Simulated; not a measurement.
# ε₂ of Li₂O: PBEsol, LDA and r²SCAN compared

Li₂O (space group Fm3̄m, No. 225), with a = 4.610 Å. The same cell was run with PBEsol, LDA and r²SCAN on 12 × 12 × 12 k-points with the bands interpolated in between, from independent transitions between the bands. The plot shows ε₂.

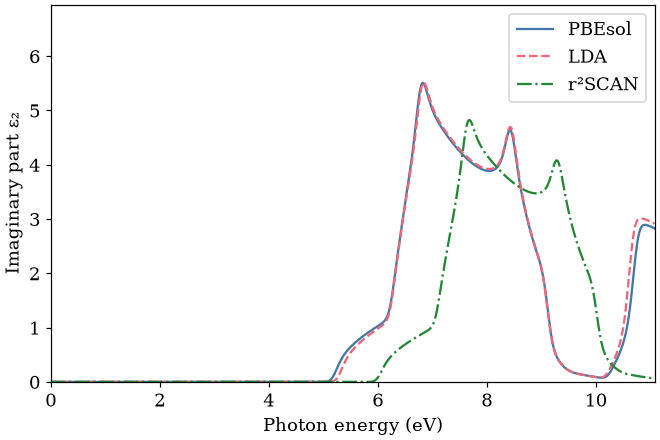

```
functional  smallest vertical gap (eV)    ε∞  one peak of ε₂ (eV)
    PBEsol                        5.20  3.05                  6.8
       LDA                        5.29  3.06                  6.8
    r²SCAN                        6.02  2.74                  7.7
```

r²SCAN opens the widest vertical gap, 6.02 eV, 0.82 eV more than PBEsol, and has the lowest ε∞. Moved up by 0.85 eV, the curve of PBEsol stays within 12 % of the tallest peak from that of r²SCAN. The attraction between electron and hole is left out; with a gap this wide it binds excitons that shape the first part of a measured spectrum. Local fields are left out. With PBEsol the smallest gap of all, 4.84 eV, is indirect; the weak absorption that sets in there needs phonons and is missing here. All of these functionals as a rule give too small a gap.

Values given without a source come from calculations.

Run times and hardware (SCF, optical response and bands, Li2O, 3 atoms, k-mesh 8×8×8, dense mesh 12×12×12), all on 4 threads of Arm Neoverse V1, shared host:

| level | cutoff | wall time |
| --- | --- | --- |
| PBEsol | 420 eV | 4 s |
| LDA | 420 eV | 3.7 s |
| r2SCAN | 500 eV | 6 s |
